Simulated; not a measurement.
# Relaxation around Ga on the Zn site in ZnS

Ga on the Zn site in ZnS, a crystal with space group F4̄3m: charge state +1, in a supercell of 54 atoms. The atoms were relaxed with r²SCAN.

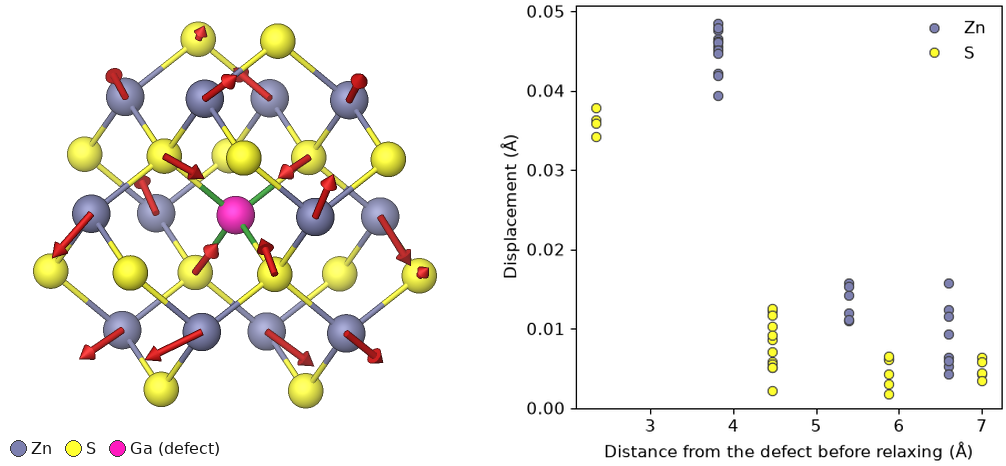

Left: the surroundings of the defect before relaxing, with arrows 31 times as long as the displacements. Right: how far each other atom moves.

The nearest neighbours of the Ga atom are four S. Their distance from it shrinks from 2.33 to 2.30 Å on average. The largest displacement of another atom is 0.05 Å; beyond 5.7 Å, half the shortest distance between a defect and its periodic image, no atom moves by more than 0.02 Å.

Run time: 2 min on 4 threads of Arm Neoverse V2, shared host (relaxation of atoms, r2SCAN, Zn26GaS27, 54 atoms, charge +1, k-mesh 1×1×1, cutoff 500 eV).
